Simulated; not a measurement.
# Structure of SnP₃

SnP₃, trigonal, space group R3̄m (No. 166); a = 7.460 Å and c = 10.774 Å. This is the relaxed structure, by PBE.

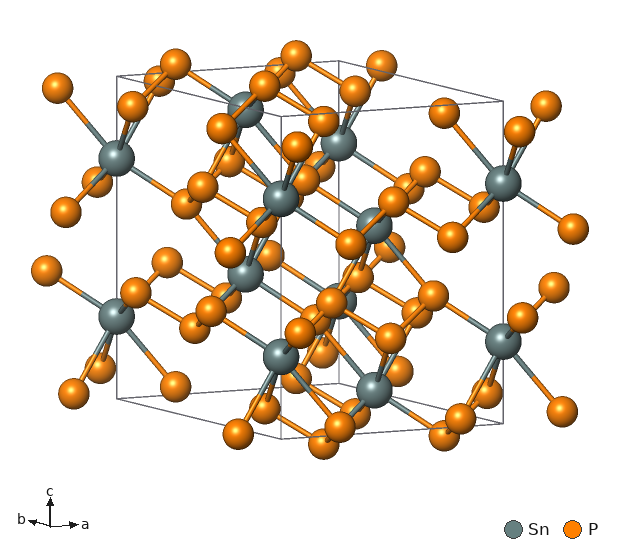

Thin lines mark the conventional cell. Atoms beyond the cell are drawn where they complete the neighbours of those inside.

Each Sn has six P neighbours, three at 2.71 Å and three at 2.97 Å. Each P is bound to two P and two Sn. The bonds link all atoms into one three-dimensional net.

With 6 formula units in a cell of 519.3 Å³ the density is 4.06 g/cm³. The run says nothing on whether this crystal structure is the stable one.

Measured cost: 79 s on 1 thread of Intel Xeon Platinum 8175M at 2.50GHz (Skylake/Cascade Lake), shared host (cell relaxation, PBE, SnP3, 8 atoms, k-mesh 7×7×7, cutoff 420 eV).
